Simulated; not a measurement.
**LiPH₂ (triplet): correlated methods under varied settings at distance P1–H3 = 1.304 Å**

Aim: run LiPH₂ (triplet) at one geometry under a spread of methods and options, and see what each costs and gives.

Method: the settings change from run to run; program: unnamed code, Gaussian basis.

50 further runs of the same task are left out: 33 for a known fault of the program, 10 that didn't finish, 7 set aside as unsound or not needed.

## (1) The system

The geometry derives from a PBE0/def2-TZVP stationary point (not a proven minimum). One bond is set to the value named and the two fragments are kept rigid.

4 atoms, charge 0, spin multiplicity 3.

Atoms are counted from 1 here; the program's logs count them from 0.

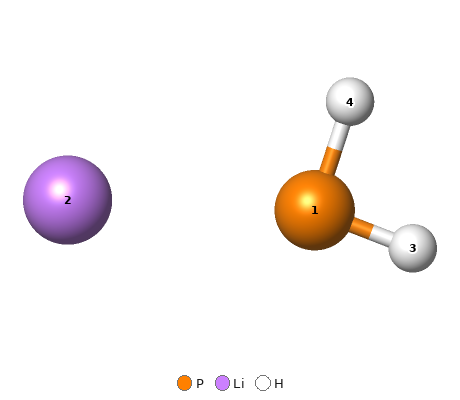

The geometry (phosphorus orange, lithium purple, hydrogen white); atoms are numbered from 1 in the order of the file.

## (2) CCSD(T) on UHF/def2-SVP

in.yaml reads:

```yaml
crystal:
  periodic: [false, false, false]
  atoms:
    - {symbol: P, position_ang: [0.000000, 0.028376, 0.491950]}
    - {symbol: Li, position_ang: [0.000000, -0.000053, -2.574454]}
    - {symbol: H, position_ang: [0.000000, 0.463381, 1.721254]}
    - {symbol: H, position_ang: [0.000000, -1.334990, 0.889745]}
basis:
  gaussian: {orbitals: def2-SVP}
magnetization: {spin_polarized: true, initial_magnetization: 2}
correlation: {method: ccsd_t, electrons: outside_noble_gas}
output: {forces: true}
```

Run with:

```bash
$ dft run in.yaml --threads 1 --pin off --events-out ev --progress --plain --max-ram 2393MiB
```

The program printed, shortened:

```text
Functional definition: HF
  name "HF"
  cite "Fock, Z. Phys. 61, 126 (1930) doi:10.1007/BF01340294"
  parent pbe
[...]
394 factors; integrals over basis functions are off by at most 1.1e-3 eV
[...]
mean field -9501.68991972 eV, -349.1806640730 hartree, gradient 4.0e-6 eV, S^2 2.013782; 2 other end points of the search recorded, 0 dependent functions left out
determinant -9501.68991972 eV, -349.1806640730 hartree, with singles and doubles -9505.29262865 eV, -349.3130611842 hartree
determinant -9499.76929457 eV, -349.1100824007 hartree, with singles and doubles -9503.37654918 eV, -349.2426465624 hartree
determinant -9499.59653985 eV, -349.1037337818 hartree, with singles and doubles -9503.19481357 eV, -349.2359679020 hartree
6 core orbitals not correlated: weight in the atoms' cores, before any rotation towards them, 1.000 or more for the frozen orbitals, at most 0.000 for the correlated occupied ones
reference -9501.68991972 eV, -349.1806640730 hartree; 5, 3 occupied and 26, 28 virtual orbitals, 394 factors
second order -2.91642075 eV of doubles, -0.00000000 eV of singles
cycle   1  -3.60272852 eV  change   -2.0e-5 eV  update   2.8e-4
[...]
cycle   8  -3.60269434 eV  change    1.6e-6 eV  update   6.1e-7
perturbative correction -0.07669521 eV, -0.0028184969 hartree
[...]
Total energy: -9505.36930927 eV, -349.3158791450 hartree
Atom 0 at     0.000000     0.028376     0.491950 Å, force    -0.000000    -1.230826    -3.184909 eV/Å
Atom 1 at     0.000000    -0.000053    -2.574454 Å, force     0.000000     0.031637    -0.030584 eV/Å
Atom 2 at     0.000000     0.463381     1.721254 Å, force    -0.000000     1.286747     3.243484 eV/Å
Atom 3 at     0.000000    -1.334990     0.889745 Å, force     0.000000    -0.087557    -0.027990 eV/Å
Dipole moment:    -0.000000     0.039593     0.726615 e Å
```

Wall time 1.8 s (1 thread of Arm Neoverse V1, shared host).

From the report: ⟨S²⟩ of the determinant 2.014 (pure triplet: 2.00); correlation -3.6794 eV; T1 0.013; largest double amplitude 0.04.

## (3) CCSD on UHF/6-31G

Edit in.yaml of step 2 so:

```diff
@@ -8,5 +8,5 @@
 basis:
-  gaussian: {orbitals: def2-SVP}
+  gaussian: {orbitals: 6-31G, fitting: {mean_field: def2-universal-jkfit}}
 magnetization: {spin_polarized: true, initial_magnetization: 2}
-correlation: {method: ccsd_t, electrons: outside_noble_gas}
+correlation: {method: ccsd, electrons: valence}
 output: {forces: true}
```

Launched as before.

The program printed, shortened:

```text
Functional definition: HF
  name "HF"
  cite "Fock, Z. Phys. 61, 126 (1930) doi:10.1007/BF01340294"
  parent pbe
[...]
215 factors; integrals over basis functions are off by at most 8.9e-2 eV
[...]
mean field -9503.12535452 eV, -349.2334153288 hartree, gradient 1.9e-6 eV, S^2 2.007542; 3 other end points of the search recorded, 0 dependent functions left out
determinant -9503.12535452 eV, -349.2334153288 hartree, with singles and doubles -9504.88024500 eV, -349.2979063644 hartree
determinant -9501.53440672 eV, -349.1749490757 hartree, with singles and doubles -9503.29883120 eV, -349.2397904794 hartree
determinant -9501.41160374 eV, -349.1704361494 hartree, with singles and doubles -9503.17800647 eV, -349.2353502524 hartree
determinant -9500.63354447 eV, -349.1418429986 hartree, with singles and doubles -9502.47185940 eV, -349.2093998262 hartree
5 core orbitals not correlated: weight in the atoms' cores, before any rotation towards them, 1.000 or more for the frozen orbitals, at most 0.000 for the correlated occupied ones
reference -9503.12535452 eV, -349.2334153288 hartree; 6, 4 occupied and 15, 17 virtual orbitals, 215 factors
second order -1.29286375 eV of doubles, -0.00000000 eV of singles
cycle   1  -1.75491928 eV  change   -2.9e-5 eV  update   3.0e-4
[...]
cycle   8  -1.75494294 eV  change    9.6e-7 eV  update   6.3e-7
[...]
Total energy: -9504.88029746 eV, -349.2979082925 hartree
Atom 0 at     0.000000     0.028376     0.491950 Å, force    -0.000000    -0.864646    -3.920544 eV/Å
Atom 1 at     0.000000    -0.000053    -2.574454 Å, force     0.000000     0.040428     0.001458 eV/Å
Atom 2 at     0.000000     0.463381     1.721254 Å, force     0.000000     1.671054     3.857150 eV/Å
Atom 3 at     0.000000    -1.334990     0.889745 Å, force     0.000000    -0.846837     0.061936 eV/Å
Dipole moment:    -0.000000     0.062009     0.915405 e Å
```

It took 0.66 s on 1 thread of Arm Neoverse V1, shared host.

From the report: ⟨S²⟩ of the determinant 2.008 (pure triplet: 2.00); correlation -1.7549 eV; T1 0.009; largest double amplitude 0.05.

## (4) CCSDT on UHF/6-31G*

Edit in.yaml of step 3 so:

```diff
@@ -8,5 +8,4 @@
 basis:
-  gaussian: {orbitals: 6-31G, fitting: {mean_field: def2-universal-jkfit}}
+  gaussian: {orbitals: "6-31G*"}
 magnetization: {spin_polarized: true, initial_magnetization: 2}
-correlation: {method: ccsd, electrons: valence}
-output: {forces: true}
+correlation: {method: ccsdt, electrons: outside_noble_gas}
```

Launched as before.

The program printed, shortened:

```text
Functional definition: HF
  name "HF"
  cite "Fock, Z. Phys. 61, 126 (1930) doi:10.1007/BF01340294"
  parent pbe
[...]
665 factors; integrals over basis functions are off by at most 1.4e-7 eV
[...]
mean field -9504.20263686 eV, -349.2730047246 hartree, gradient 1.8e-6 eV, S^2 2.013406; 2 other end points of the search recorded, 0 dependent functions left out
determinant -9504.20263686 eV, -349.2730047246 hartree, with singles and doubles -9507.22094107 eV, -349.3839253584 hartree
determinant -9502.62505272 eV, -349.2150295770 hartree, with singles and doubles -9505.65353438 eV, -349.3263242250 hartree
determinant -9502.47892902 eV, -349.2096596298 hartree, with singles and doubles -9505.50397009 eV, -349.3208278387 hartree
6 core orbitals not correlated: weight in the atoms' cores, before any rotation towards them, 1.000 or more for the frozen orbitals, at most 0.000 for the correlated occupied ones
reference -9504.20263686 eV, -349.2730047246 hartree; 5, 3 occupied and 27, 29 virtual orbitals, 665 factors
second order -2.38836101 eV of doubles, -0.00000000 eV of singles
cycle   1  -2.83809102 eV  change   -4.5e-1 eV  update   5.7e-2
[...]
cycle  15  -3.10691288 eV  change    8.6e-7 eV  update   5.6e-7
Total energy: -9507.30954974 eV, -349.3871816670 hartree
```

It took 3.6 s on 1 thread of Arm Neoverse V1, shared host.

From the report: ⟨S²⟩ of the determinant 2.013 (pure triplet: 2.00); correlation -3.1069 eV; T1 0.013; largest double amplitude 0.05.

## (5) NEVPT2(8,7)/6-31G

Edit in.yaml of step 4 so:

```diff
@@ -8,4 +8,5 @@
 basis:
-  gaussian: {orbitals: "6-31G*"}
-magnetization: {spin_polarized: true, initial_magnetization: 2}
-correlation: {method: ccsdt, electrons: outside_noble_gas}
+  gaussian: {orbitals: 6-31G}
+magnetization: {spin_polarized: false, initial_magnetization: 2}
+correlation: {method: sc_nevpt2, electrons: valence, active_space: {window: {electrons: 8, orbitals: 7}}}
+scf: {lower_state_search: light}
```

Launched as before.

The program printed:

```text
Functional definition: HF
  name "HF"
  cite "Fock, Z. Phys. 61, 126 (1930) doi:10.1007/BF01340294"
  parent pbe
  exchange = exact_x
  correlation = 0
330 factors; integrals over basis functions are off by at most 2.5e-4 eV
mean field evaluation 1: about -9502.5628 eV, gradient 7.9e0 eV
mean field evaluation 2: about -9502.6108 eV, gradient 8.0e0 eV
mean field evaluation 4: about -9503.0705 eV, gradient 4.0e-1 eV
mean field evaluation 8: about -9503.0756 eV, gradient 1.3e-1 eV
mean field evaluation 16: about -9502.9473 eV, gradient 1.3e0 eV
mean field -9503.07604662 eV, -349.2316032970 hartree, gradient 3.9e-6 eV, S^2 2.000000; 2 other end points of the search recorded, 0 dependent functions left out
reference -9503.07604662 eV, -349.2316032970 hartree; 11, 9 occupied and 15, 17 virtual orbitals, 330 factors
state -9504.10607200 eV, -349.2694560317 hartree
state -9504.10607200 eV, -349.2694560317 hartree; corrected -9504.66283138 eV, -349.2899165613 hartree
Total energy: -9504.66283138 eV, -349.2899165613 hartree
```

Wall time 3 s (1 thread of Arm Neoverse V1, shared host).

From the report: 600 determinants; active occupations 2.00, 1.98, 1.97, 1.00, 1.00, 0.03, 0.02.

## (6) NEVPT2(6,8)/6-31G

in.yaml reads:

```yaml
crystal:
  periodic: [false, false, false]
  atoms:
    - {symbol: P, position_ang: [0.000000, 0.028376, 0.491950]}
    - {symbol: Li, position_ang: [0.000000, -0.000053, -2.574454]}
    - {symbol: H, position_ang: [0.000000, 0.463381, 1.721254]}
    - {symbol: H, position_ang: [0.000000, -1.334990, 0.889745]}
basis:
  gaussian: {orbitals: 6-31G, fitting: {mean_field: def2-universal-jkfit}}
magnetization: {spin_polarized: false, initial_magnetization: 2}
correlation: {method: sc_nevpt2, electrons: valence, active_space: {window: {electrons: 6, orbitals: 8}, states: [{multiplicity: 3, weights: [1, 1, 0.5, 1]}]}}
```

Same command.

The program printed, shortened:

```text
Functional definition: HF
  name "HF"
  cite "Fock, Z. Phys. 61, 126 (1930) doi:10.1007/BF01340294"
  parent pbe
[...]
215 factors; integrals over basis functions are off by at most 8.9e-2 eV
[...]
mean field -9503.07587718 eV, -349.2315970700 hartree, gradient 6.6e-7 eV, S^2 2.000000; 2 other end points of the search recorded, 0 dependent functions left out
reference -9503.07587718 eV, -349.2315970700 hartree; 11, 9 occupied and 15, 17 virtual orbitals, 215 factors
state -9503.64653893 eV, -349.2525685028 hartree
state -9502.06332538 eV, -349.1943864778 hartree
state -9501.95426113 eV, -349.1903784408 hartree
state -9501.15071713 eV, -349.1608487431 hartree
state -9503.64653893 eV, -349.2525685028 hartree; corrected -9504.54845545 eV, -349.2857133236 hartree
state -9502.06332538 eV, -349.1943864778 hartree; corrected -9502.96953705 eV, -349.2276891424 hartree
state -9501.95426113 eV, -349.1903784408 hartree; corrected -9502.85241344 eV, -349.2233849293 hartree
state -9501.15071713 eV, -349.1608487431 hartree; corrected -9502.11031508 eV, -349.1961133175 hartree
Total energy: -9503.15843266 eV, -349.2346309281 hartree
```

It took 12 s on 1 thread of Arm Neoverse V1, shared host.

From the report: 1,560 determinants; active occupations (of the averaged states) 1.99, 1.97, 1.00, 0.29, 0.29, 0.29, 0.14, 0.03.

## (7) CCSDT(Q)/B on ROHF/6-31G

in.yaml reads:

```yaml
crystal:
  periodic: [false, false, false]
  atoms:
    - {symbol: P, position_ang: [0.000000, 0.028376, 0.491950]}
    - {symbol: Li, position_ang: [0.000000, -0.000053, -2.574454]}
    - {symbol: H, position_ang: [0.000000, 0.463381, 1.721254]}
    - {symbol: H, position_ang: [0.000000, -1.334990, 0.889745]}
basis:
  gaussian: {orbitals: 6-31G}
magnetization: {spin_polarized: false, initial_magnetization: 2}
correlation: {method: ccsdt_q_b, electrons: valence}
output: {forces: true}
```

The command is unchanged.

The program printed, shortened:

```text
Functional definition: HF
  name "HF"
  cite "Fock, Z. Phys. 61, 126 (1930) doi:10.1007/BF01340294"
  parent pbe
[...]
535 factors; integrals over basis functions are off by at most 1.4e-7 eV
[...]
mean field -9503.07610713 eV, -349.2316055208 hartree, gradient 3.8e-6 eV, S^2 2.000000; 5 other end points of the search recorded, 0 dependent functions left out
determinant -9503.07610713 eV, -349.2316055208 hartree, with singles and doubles -9504.88078955 eV, -349.2979263764 hartree
determinant -9501.48859929 eV, -349.1732656836 hartree, with singles and doubles -9503.29975400 eV, -349.2398243916 hartree
determinant -9501.36061507 eV, -349.1685623501 hartree, with singles and doubles -9503.17938143 eV, -349.2354007811 hartree
determinant -9500.58631873 eV, -349.1401074846 hartree, with singles and doubles -9502.47275763 eV, -349.2094328355 hartree
5 core orbitals not correlated: weight in the atoms' cores, before any rotation towards them, 1.000 or more for the frozen orbitals, at most 0.000 for the correlated occupied ones
reference -9503.07610713 eV, -349.2316055208 hartree; 6, 4 occupied and 15, 17 virtual orbitals, 535 factors
second order -1.30734552 eV of doubles, -0.02834546 eV of singles
cycle   1  -1.65147289 eV  change   -3.2e-1 eV  update   4.8e-2
[...]
cycle  14  -1.82788139 eV  change    7.7e-7 eV  update   5.4e-7
perturbative correction -0.00081263 eV, -0.0000298635 hartree
[...]
Total energy: -9504.90480115 eV, -349.2988087863 hartree
Atom 0 at     0.000000     0.028376     0.491950 Å, force     0.000000    -0.859032    -3.936942 eV/Å
Atom 1 at     0.000000    -0.000053    -2.574454 Å, force     0.000000     0.040771     0.004904 eV/Å
Atom 2 at     0.000000     0.463381     1.721254 Å, force    -0.000000     1.677158     3.867944 eV/Å
Atom 3 at     0.000000    -1.334990     0.889745 Å, force    -0.000000    -0.858897     0.064094 eV/Å
Dipole moment:    -0.000000     0.062340     0.911724 e Å
```

Run time: 21 s. Hardware: 1 thread of Arm Neoverse V1, shared host; peak memory 0.29 GiB.

From the report: correlation -1.8287 eV; T1 0.013; largest double amplitude 0.05.

## (8) The runs in one table

```
                                     level         correlated  functions  energy (eV)    time
                   CCSD(T) on UHF/def2-SVP  outside noble gas         37   -9505.3693   1.8 s
                         CCSD on UHF/6-31G            valence         26   -9504.8803  0.66 s
                       CCSDT on UHF/6-31G*  outside noble gas         38   -9507.3095   3.6 s
                         NEVPT2(8,7)/6-31G            valence         26   -9504.6628     3 s
NEVPT2(6,8)/6-31G (mean of several states)            valence         26   -9503.1584    12 s
                  CCSDT(Q)/B on ROHF/6-31G            valence         26   -9504.9048    21 s
```

## (9) Summary of results

| quantity | value |
| --- | --- |
| runs | 6 |
| quickest | CCSD on UHF/6-31G, 0.66 s |
| slowest | CCSDT(Q)/B on ROHF/6-31G, 21 s |

**Reading.** Total energies in different bases, with other cores or another treatment of relativity can't be set against each other. CCSDT(Q)/B on ROHF/6-31G took 32 times as long as CCSD on UHF/6-31G; the jobs differ in more than the method.
